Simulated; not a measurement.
# Bands by layer and vacuum level of the (100) face of bcc Cs (4-atom slab)

How far below the vacuum do the levels of the (100) face of bcc Cs (4-atom slab) lie, and where along the normal do they sit? Spin–orbit coupling is left out of the bands unless a step names it.

Calculated with an electronic-structure code; DFT, r2SCAN, plane-wave PAW, default files, scalar-relativistic, in the first sound run; inputs show where later runs differ.

### Step 1. The starting structure

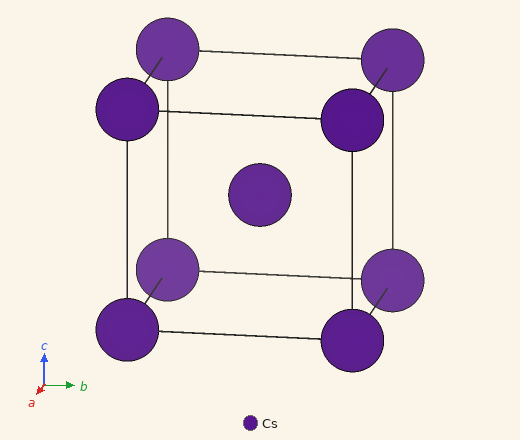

Start, viewed slightly off an axis; caesium purple. This picture shows the conventional cell, with its axes. Some periodic images of atoms are drawn too.

### Step 2. The crystal that the slab is cut from

The crystal itself, as given and without relaxation, is the reference for what the surface changes.

File input.yaml:

```yaml
crystal:
  lattice:
    - [-3.0335, 3.0335, 3.0335]
    - [3.0335, -3.0335, 3.0335]
    - [3.0335, 3.0335, -3.0335]
  atoms:
    - { symbol: Cs, position: [0.0, 0.0, 0.0] }
kpoints:
  mp_grid: { grid: [10, 10, 10] }
scf:
  occupations: { method: fermi_dirac, width: 0.05 }
  n_extra_bands: 12
hamiltonian:
  xc: r2scan
  pseudopotentials: { kind: paw }
output:
  forces: true
  stress: true
  efg: { contact_densities: true }
  dos:
    projected: true
    de: 0.05
    e_range: [-30, 12]
    nscf_kmesh: { grid: [14, 14, 14] }
```

Command:

```
$ dft run input.yaml --threads 2 --pin off --max-ram 4096MiB --backend cpu --events-out ev --progress --plain --runs-dir out
```

Numbers of over 12 decimals in the logs are rounded to 6 here.

The log of the run:

```text
scf.n_extra_bands = 12 over 5 filled bands (N_el = 9.0): the run solves 17 bands
Cs: output.efg is read without spin–orbit coupling, which moves field gradients at and beside such atoms by some per cent and up to a factor of two; PAW files take it under magnetization.noncollinear and magnetization.spin_orbit
Engine: dft, x86_64-unknown-linux-gnu
Pseudopotentials: kind: paw
Pseudopotential: Cs, paw, valence charge 9, recommended cutoff 500 eV (meta_gga), Cs.paw
Functional definition: r2SCAN
  parameter k0 = 0.174
  parameter k1 = 0.065
  parameter a1 = 4.9479
  exchange = r2scan_x(k0 = k0, k1 = k1, a1 = a1)
  correlation = r2scan_c
Crystal: 1 atoms, lattice volume = 111.659 Å³
Basis set: ecut = 500 eV, 2899 PW (Γ), exchange–correlation on 160×160×160 points (64 copies of the dense FFT grid, shifted against one another)
Bands: 17, of which v1, the nominal top of the filled ones, is band 5 counted from 1 (4 counted from 0)
Symmetry: 48 space group operations
Space group: Im-3m (ITA 229), of the structure as read, at distance tolerance 4.8e-5 Å
k-points: 47 of 1000
Non-local potential: Cs, projectors of the file, l = 0: 3, l = 1: 2, l = 2: 2, l = 3: 2
PAW form: soft (Blöchl's): semilocal exchange-correlation on the pseudo side does not see the compensation charge
PAW frozen core: Cs, regenerated for the run's functional (the file was generated under x = pbe(κ = 0.804, μ = 0.219515), c = pbe(β = 0.066725))
PAW one-centre angular grid: Cs, 302 points (default); XC on 160 Gauss nodes
Initial density: superposition of atomic densities (neutral atoms: chi_scale 0, normalization atom), corrected by the library's trained network
Initial wavefunctions: pseudopotential atomic-orbital guess
Functional: x = r2scan, c = r2scan; τ floored in thin density (d = 2e-4 eV/Å³)
SCF iter   1: F=—  HF=-5685.918824 eV  |F-HF|=—  |Δ(HF+E_count)|=         —  Δρ=2.05e-3  dr2=4.74e-3  dr2_τ=1.56e-4  ethr=1.77e-3  ⟨swp⟩=6.3  Hψ=5710  notcnv=0  defer=54
preconditioner: auto → Kerker (q_TF=auto, 1.793 Å⁻¹)  [metal: Δε(μ)=0.074 eV  Ē_g=6.103 eV  σ=0.050 eV  W_gap=0.33  n_scr=12 (ndim 8)  ℏωp=3.5 eV  f_vac=0.000  D(μ)=1.65/eV (n_scr^D=12)]
SCF iter   2: F=—  HF=-5685.919541 eV  |F-HF|=—  |Δ(HF+E_count)|=   7.16e-4  Δρ=1.09e-3  dr2=1.28e-3  dr2_τ=8.44e-5  ethr=5.27e-5  ⟨swp⟩=2.2  Hψ=1752  notcnv=0  defer=219
SCF iter   3: F=—  HF=-5685.919949 eV  |F-HF|=—  |Δ(HF+E_count)|=   4.08e-4  Δρ=1.93e-4  dr2=7.53e-5  dr2_τ=6.17e-6  ethr=1.42e-5  ⟨swp⟩=2.0  Hψ=1113  notcnv=0  defer=219
SCF iter   4: F=—  HF=-5685.920025 eV  |F-HF|=—  |Δ(HF+E_count)|=   7.58e-5  Δρ=6.43e-5  dr2=1.19e-5  dr2_τ=1.49e-7  ethr=8.37e-7  ⟨swp⟩=2.0  Hψ=795  notcnv=0  defer=219
SCF iter   5: F=—  HF=-5685.920037 eV  |F-HF|=—  |Δ(HF+E_count)|=   1.27e-5  Δρ=8.88e-6  dr2=2.18e-7  dr2_τ=1.18e-8  ethr=1.33e-7  ⟨swp⟩=2.0  Hψ=748  notcnv=0  defer=219
SCF iter   6: F=-5685.920037 eV  HF=-5685.920037 eV  |F-HF|=4.34e-9  |Δ(HF+E_count)|=   6.47e-8  Δρ=1.70e-6  dr2=2.60e-9  dr2_τ=2.92e-10  ethr=1.11e-9  ⟨swp⟩=11.3  Hψ=5312  notcnv=0
SCF 1 converged in 6 iterations: F = -5685.920037 eV  dr2 = 2.60e-9
  greatest PAW one-centre occupation: 0.917 electrons in one spin orbital (limit 2), on the Cs atom at site 0 (counted from 0), in its partial waves of l = 0
NSCF: frozen V_eff on 104 k-points
SCF converged after 6 iterations
Free energy (F): -5685.920037 eV
Harris-Foulkes:  -5685.920037 eV  (|F-HF|=4.34e-9)
Internal energy: -5685.907519 eV  (E = F + TS)
E sigma→0 (E₀):  -5685.913778 eV
Entropy (-TS):   -0.012518 eV (-12.518 meV/atom)
Fermi energy:    2.463783 eV
--- Per-component energies (eV) ---
  E_band       = -95.390631
  E_kinetic    = 140.958997
  E_local      = -387.315449  (includes V_loc(G=0)·N_el)
  E_nonlocal   = 29.303606
  E_hartree    = 135.203748
  E_xc         = -160.970076
  E_vxc        = -135.706237  (∫ρ·V_xc dr)
  E_paw        = -5093.319746  (= ΣΔE_a)
  E_vpaw       = -19.811416  (= ΣTr[D̂ρ^β])
  E_aug_tail   = -0.000000  (compensation charges beyond the density's cutoff)
  E_vtau       = 6.771858  (kinetic-family band-sum trace: ∫τ·v_τ [+ j·A + Jᵃ·Aᵃ] dr)
  E_ewald      = -349.818476
  E_core_change = 0.049879  (= ΣΔE_core)
  E_smearing   = -0.012518  (= −TS)
  E_closure    = 0.000000  (closes the sum)
  Σ components = -5685.920037   (vs F -5685.920037, Δ=0.00e0)
--- Forces (eV/Å), atoms counted from 1 ---
  atom   1  Cs     0.00000000    -0.00000000    -0.00000000
  max |Σ_I F_I| component: 5.01e-33 eV/Å
--- Stress (GPa, compression-positive) ---
        0.221438       0.000000       0.000000
        0.000000       0.221438      -0.000000
        0.000000       0.000000       0.221438
  P = ⅓ Tr σ = 0.2214 GPa (2.214 kbar)
--- PAW observables at the nuclei: V_zz in 10²¹ V/m², potentials from the cell's mean, atoms counted from 1 ---
  atom   1  Cs V_zz =    +0.000000   η = 0.0000   by run symmetry: forbidden
            electrostatic potential = -9366.772526 V   contact ρ = 1899516.026060 e/Å³
--- Band table (eV; the first three rows and the last of 47) ---
  k-point 0: bands = [... 1 lower, -8.7010, -8.7010, -8.7010, 0.6442, 5.2700, 5.2700, 5.2700, 6.1649, ... 8 higher]
  k-point 1: bands = [... 1 lower, -8.7164, -8.7058, -8.7011, 0.7640, 5.1257, 5.1259, 5.3874, 5.9604, ... 8 higher]
  k-point 2: bands = [... 1 lower, -8.7558, -8.7181, -8.7014, 1.1060, 4.6206, 4.8266, 5.7344, 5.9424, ... 8 higher]
  k-point 46: bands = [... 1 lower, -8.8074, -8.8074, -8.8074, 3.0606, 3.0606, 5.7705, 5.7705, 5.7705, ... 8 higher]
```

The job ended after 21 s (2 threads of AMD EPYC 7R43, shared host; peak memory 0.73 GiB; 37 s of CPU time).

This step gave:

* free energy: -5685.9200 eV
* energy at zero smearing: -5685.9138 eV
* smearing term TS: 0.01252 eV
* Fermi energy: 2.464 eV
* symmetry operations: 48
* pressure: 0.2214 GPa
* zero of energy: Fermi level
* share of occupied states in no projected shell: 0.0041 of the occupied states in the window
* DOS at the Fermi level: 1.236 states/eV/cell

This run's widths, added to any smearing of the DOS itself: Gaussian 0.35 eV, Lorentzian 0.1 eV plus 0.05 an eV of depth. The intensity by binding energy, zero at the Fermi level; values in % of the maximum within 13 eV:

```csv
binding energy (eV),21.2 eV,40.8 eV,900 eV,1486.7 eV,9251.7 eV
0,0.318,0.389,0.818,0.806,1.43
2,0.163,0.175,0.225,0.224,0.291
4,0.246,0.250,0.273,0.273,0.298
6,0.472,0.473,0.500,0.500,0.528
8,1.26,1.24,1.27,1.27,1.30
10,9.20,8.37,8.40,8.40,8.44
12,-,20.0,20.0,20.0,20.1
14,-,1.67,1.75,1.75,1.83
16,-,0.577,0.698,0.696,0.821
18,-,0.303,0.505,0.502,0.712
20,-,0.213,0.615,0.610,1.03
22,-,0.242,1.39,1.38,2.57
24,-,1.11,10.1,10.0,19.4
26,-,0.634,5.65,5.59,10.8
```

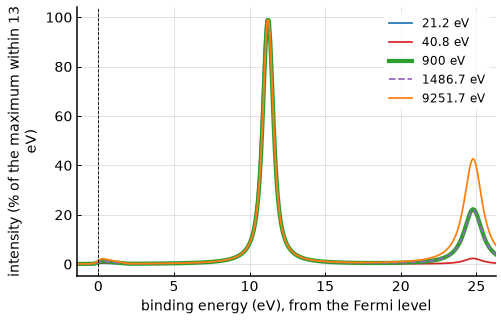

Intensity against binding energy.

The spectra weight each projected shell by its atomic cross section (Dirac–Hartree–Slater) and angular factor, for linear light with the analyser at 30° from the polarisation. Broadening, on top of any smearing of the DOS itself: a Gaussian of 0.35 eV and a Lorentzian of 0.1 eV plus 0.05 times the binding energy (full widths), Fermi edge at 20 K. Curves are cut 10 eV under the photon energy, above any shell that the free atom's threshold puts out of reach, or at the lower edge of the window: 11.2 eV at 21.2 eV, 26.3 eV at 40.8 eV, 26.3 eV at 900 eV, 26.3 eV at 1486.7 eV and 26.3 eV at 9251.7 eV. Dipole terms alone, which is rough above 3 keV; no background, satellites or final-state effects.

Share of each shell in the spectrum's area (%), by photon energy:

```csv
shell,21.2 eV,40.8 eV,900 eV,1486.7 eV,9251.7 eV
Cs 5s,0.0,3.8,27.6,27.4,42.1
Cs 5p,99.7,95.7,71.5,71.7,56.6
```

At the Fermi level the DOS is 1.24 states/eV a cell.

### Step 3. Relaxing the atoms

System of this step: Cs. The cell holds 4 atoms: 4 Cs. Its edges and angles: a = 6.067 Å, b = 6.067 Å, c = 23.101 Å, α = 90.0°, β = 90.0°, γ = 90.0°. It derives from Cs. How the cell was made: stoichiometric; both faces alike. Regions: L1, 1 atom (1 Cs); L2, 1 atom (1 Cs); L3, 1 atom (1 Cs); rest, 1 atom (1 Cs). Vacuum lies along c.

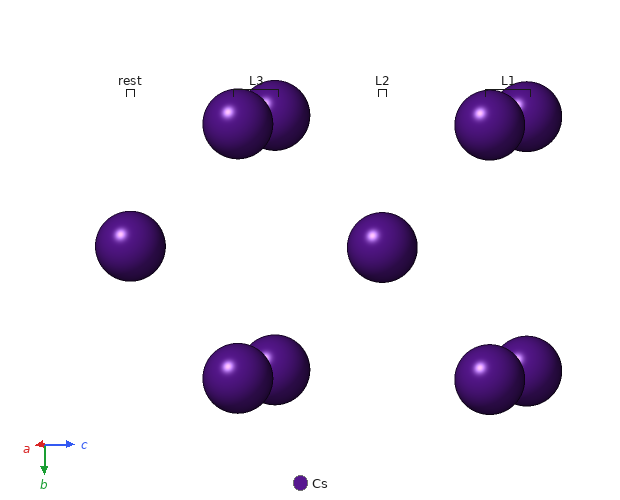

The cell of this step (caesium purple). Some periodic images of atoms are drawn too.

Levels and vacuum steps follow bond lengths, so the atoms are relaxed first. 2 atoms are held to stand for the bulk.

File input.yaml:

```yaml
crystal:
  lattice:
    - [6.067, 0.0, 0.0]
    - [0.0, 6.067, 0.0]
    - [0.0, 0.0, 23.1005]
  atoms:
    - { symbol: Cs, position: [1.0, 1.0, 0.696976256] }
    - { symbol: Cs, position: [0.5, 0.5, 0.565658752] }
    - { symbol: Cs, position: [1.0, 1.0, 0.434341248] }
    - { symbol: Cs, position: [0.5, 0.5, 0.303023744] }
kpoints:
  mp_grid: { grid: [6, 6, 1] }
scf:
  occupations: { method: fermi_dirac, width: 0.05 }
  n_extra_bands: 8
hamiltonian:
  xc: r2scan
  pseudopotentials: { kind: paw }
output:
  forces: true
  write_potential: true
  volumetric_format: []
relax:
  f_tol: 0.03
  max_steps: 45
  constraints: [{ sites: [1, 2] }]
```

The log of the run:

```text
[...]
Crystal: 4 atoms, lattice volume = 850.295 Å³
Basis set: ecut = 500 eV, 21541 PW (Γ), exchange–correlation on 180×180×720 points (64 copies of the dense FFT grid, shifted against one another)
Bands: 26, of which v1, the nominal top of the filled ones, is band 18 counted from 1 (17 counted from 0)
Symmetry: 16 space group operations
[...]
k-points: 10 of 36
[...]
SCF iter   1: F=—  HF=-22743.348393 eV  |F-HF|=—  |Δ(HF+E_count)|=         —  Δρ=1.72e-3  dr2=2.71e-1  dr2_τ=7.03e-4  ethr=1.77e-3  ⟨swp⟩=12.3  Hψ=1755  notcnv=0
[...]
SCF iter   6: F=-22743.338531 eV  HF=-22743.338525 eV  |F-HF|=6.28e-6  |Δ(HF+E_count)|=   4.59e-5  Δρ=1.62e-5  dr2=3.67e-6  dr2_τ=1.15e-7  ethr=6.25e-8  ⟨swp⟩=11.7  Hψ=2350  notcnv=0
SCF 1 converged in 6 iterations: F = -22743.338531 eV  dr2 = 3.67e-6
[...]
relax step   1: F+E_penalty+E_count = -22743.33853083 eV  Δ(F+E_penalty+E_count) = +0.000e0 eV  max|allowed force component| = 7.840e-2 eV/Å  Δτ_max = 0.0000 Å  (6 SCF iters, dr2 threshold 2.25e-5 eV, accepted)
[...]
iter 1 solved again at ethr=2.89e-6 eV; its pass at ethr=3.10e-3 eV (dr2=1.04e-3 eV) is discarded
[...]
SCF iter   7: F=-22743.343243 eV  HF=-22743.343243 eV  |F-HF|=4.63e-8  |Δ(HF+E_count)|=   5.03e-8  Δρ=7.83e-7  dr2=7.39e-8  dr2_τ=1.92e-10  ethr=2.78e-10  ⟨swp⟩=11.0  Hψ=1577  notcnv=0
SCF 2 converged in 7 iterations: F = -22743.343243 eV  dr2 = 7.39e-8
[...]
relax step   2: F+E_penalty+E_count = -22743.34324290 eV  Δ(F+E_penalty+E_count) = -4.712e-3 eV  max|allowed force component| = 7.217e-2 eV/Å  Δτ_max = 0.0314 Å  (7 SCF iters, accepted)
SCF iter   1: F=—  HF=-22743.471920 eV  |F-HF|=—  |Δ(HF+E_count)|=         —  Δρ=7.25e-4  dr2=4.01e-2  dr2_τ=1.43e-1  ethr=5.80e-4  ⟨swp⟩=6.2  Hψ=1157  notcnv=0
[...]
SCF iter   8: F=-22743.363097 eV  HF=-22743.363097 eV  |F-HF|=1.83e-8  |Δ(HF+E_count)|=   7.64e-9  Δρ=9.16e-7  dr2=1.79e-8  dr2_τ=4.40e-10  ethr=2.78e-10  ⟨swp⟩=9.6  Hψ=1884  notcnv=0
SCF 3 converged in 8 iterations: F = -22743.363097 eV  dr2 = 1.79e-8
relax step   3: F+E_penalty+E_count = -22743.36309702 eV  Δ(F+E_penalty+E_count) = -1.985e-2 eV  max|allowed force component| = 3.899e-2 eV/Å  Δτ_max = 0.1790 Å  (8 SCF iters, accepted)
[...]
relax step   4: F+E_penalty+E_count = -22743.37155398 eV  Δ(F+E_penalty+E_count) = -8.457e-3 eV  max|allowed force component| = 5.684e-3 eV/Å  Δτ_max = 0.1908 Å  (8 SCF iters, accepted)
SCF iter   1: F=—  HF=-22743.356365 eV  |F-HF|=—  |Δ(HF+E_count)|=         —  Δρ=1.35e-4  dr2=1.25e-3  dr2_τ=4.99e-3  ethr=4.15e-5  ⟨swp⟩=4.1  Hψ=822  notcnv=0
[...]
SCF iter   7: F=-22743.371747 eV  HF=-22743.371747 eV  |F-HF|=5.86e-8  |Δ(HF+E_count)|=   1.04e-8  Δρ=9.93e-7  dr2=9.33e-8  dr2_τ=3.24e-10  ethr=2.78e-10  ⟨swp⟩=10.8  Hψ=1716  notcnv=0
SCF 5 converged in 7 iterations: F = -22743.371747 eV  dr2 = 9.33e-8
relax step   5: F+E_penalty+E_count = -22743.37174674 eV  Δ(F+E_penalty+E_count) = -1.928e-4 eV  max|allowed force component| = 9.685e-5 eV/Å  Δτ_max = 0.0334 Å  (7 SCF iters, accepted)
NSCF: frozen V_eff on 10 k-points
the band table was solved once a step of the walk had ended and its energy, with any forces and stress, was formed, with the checks that follow a solve (2047 applications of the Hamiltonian). They found nothing against the state; the energy, forces and stress were not computed again (output.eigenvalues in the input reference)
[...]
SCF iter   2: F=-22743.371747 eV  HF=-22743.371747 eV  |F-HF|=4.37e-11  |Δ(HF+E_count)|=  8.00e-10  Δρ=5.70e-7  dr2=8.10e-9  dr2_τ=1.23e-10  ethr=2.59e-10  ⟨swp⟩=9.4  Hψ=1460  notcnv=0
SCF 6 converged in 2 iterations: F = -22743.371747 eV  dr2 = 8.10e-9
[...]
WARN: The output density's exchange-correlation potential varies sharply where the density is thin. Do not read a vacuum level from v_tot or v_xc, or from such a field of the output density. On a cell that repeats whose density bears no net charge and no dipole along the vacuum's axis use v_es (v_loc + v_h of the components); under efield.dipole_correction with no amplitude use v_es + v_field, which holds any externa [...]
SCF converged after 2 iterations
Free energy (F): -22743.371747 eV
[...]
Internal energy: -22743.333283 eV  (E = F + TS)
E sigma→0 (E₀):  -22743.352515 eV
Entropy (-TS):   -0.038464 eV (-9.616 meV/atom)
Fermi energy:    0.434282 eV
[...]
--- Forces (eV/Å), atoms counted from 1 ---
  atom   1  Cs     0.00000000     0.00000000     0.00012605
  atom   2  Cs     0.00000000     0.00000000     0.03146860
  atom   3  Cs     0.00000000     0.00000000    -0.03146860
  atom   4  Cs     0.00000000     0.00000000    -0.00012605
  max |Σ_I F_I| component: 4.34e-19 eV/Å
--- Band table (eV; the first three rows and the last of 10) ---
  k-point 0: bands = [... 14 lower, -10.7914, -10.7914, -1.1555, -0.6345, 0.0512, 0.7081, 1.3030, 1.4305, ... 4 higher]
  k-point 1: bands = [... 14 lower, -10.7955, -10.7945, -0.9975, -0.4908, 0.1840, 0.8194, 1.2417, 1.5261, ... 4 higher]
  k-point 2: bands = [... 14 lower, -10.8002, -10.7986, -0.5510, -0.0916, 0.5276, 0.8037, 1.1077, 1.1948, ... 4 higher]
  k-point 9: bands = [... 14 lower, -10.8030, -10.8030, 0.7582, 0.7582, 1.2115, 1.2115, 1.2913, 1.2913, ... 4 higher]
--- Relaxed structure (5 steps of the walk, 5 accepted, 0 SCFs on fresh bases) ---
  F+E_penalty+E_count = -22743.37174674 eV   max|allowed force component| = 9.685e-5 eV/Å
  atoms:
    - { symbol: Cs, position: [1.0, 1.0, 0.715785] }
    - { symbol: Cs, position: [0.5, 0.5, 0.565658752] }
    - { symbol: Cs, position: [1.0, 1.0, 0.434341248] }
    - { symbol: Cs, position: [0.5, 0.5, 0.284215] }
```

Wall time 3.3 min (2 threads); peak memory 2.5 GiB; 5.9 min of CPU time.

Relaxation path:

```csv
step,energy less that of the first step (eV),largest force component (eV/Å)
1,0.0000,0.0784
2,-0.0047,0.0722
3,-0.0246,0.0390
4,-0.0330,0.0057
5,-0.0332,0.0001
```

Forces are held to the 16 operations that the run works with; a distortion that breaks them can't arise in this run.

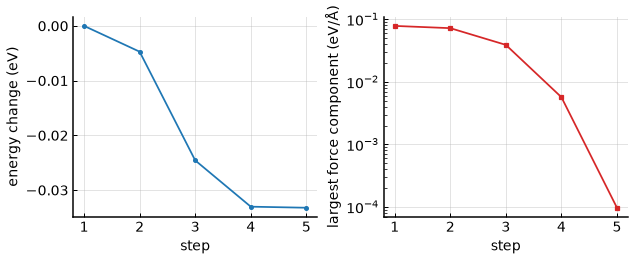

Energy and largest force along the relaxation.

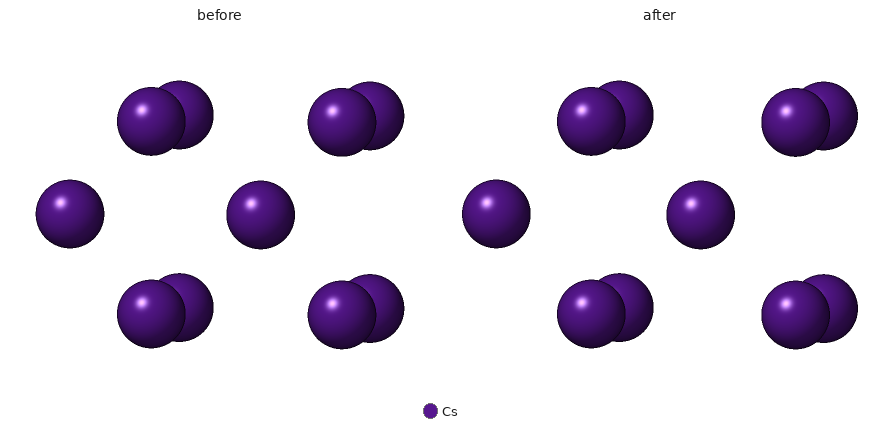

The structure before and after the relaxation, drawn at the same scale.

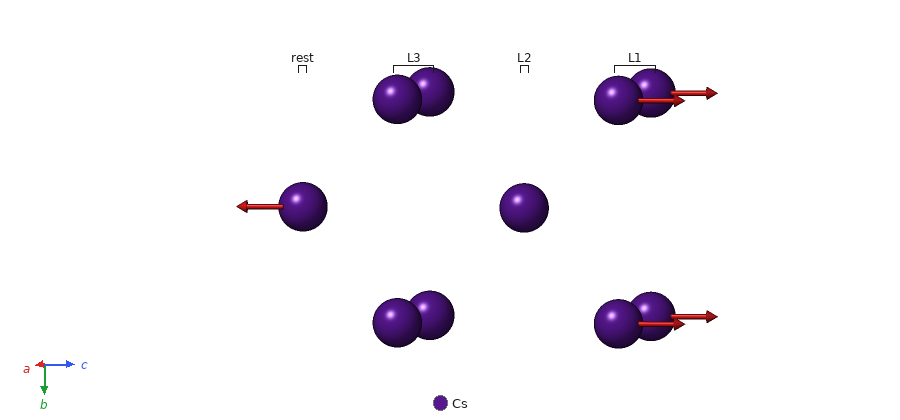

Displacements in the relaxation, exaggerated; the longest in the cell stands for 0.43 Å. Some periodic images of atoms are drawn too.

The atoms that moved most (Å):

```csv
atom,dx,dy,dz,length
Cs4,0.000,0.000,-0.434,0.434
Cs1,0.000,0.000,0.434,0.434
```

The relaxed structure:

```xyz
4
Lattice="6.0670 0.0000 0.0000 0.0000 6.0670 0.0000 0.0000 0.0000 23.1005" Properties=species:S:1:pos:R:3
Cs    6.0670    6.0670   16.5350
Cs    3.0335    3.0335   13.0670
Cs    6.0670    6.0670   10.0335
Cs    3.0335    3.0335    6.5655
```

This step gave:

| Item | Value |
| --- | --- |
| free energy | -22743.3717 eV |
| energy at zero smearing | -22743.3525 eV |
| smearing term TS | 0.03846 eV |
| Fermi energy | 0.4343 eV |
| symmetry operations | 16 |
| work function, upper face | 1.961 eV |
| work function, lower face | 1.961 eV |

The relaxation ends 8.3 meV an atom lower, with a largest force component of 9.7e-5 eV/Å on the free atoms.

[end of part 1 of 3]

[Logs are printed without paths, hosts, clocks, repeated set-up lines and the standing remarks that a program may print on its own settings, such as how far it seeks lower states.]

[Hosts, paths, dates, database ids (printed as entryN), source tags and the programs' standing remarks are cut or masked in the printed files.]

[Maps of the electrostatic potential energy from the program leave out the sawtooth potential of an applied field or a dipole correction, so their vacuum need not be flat; work functions include it.]
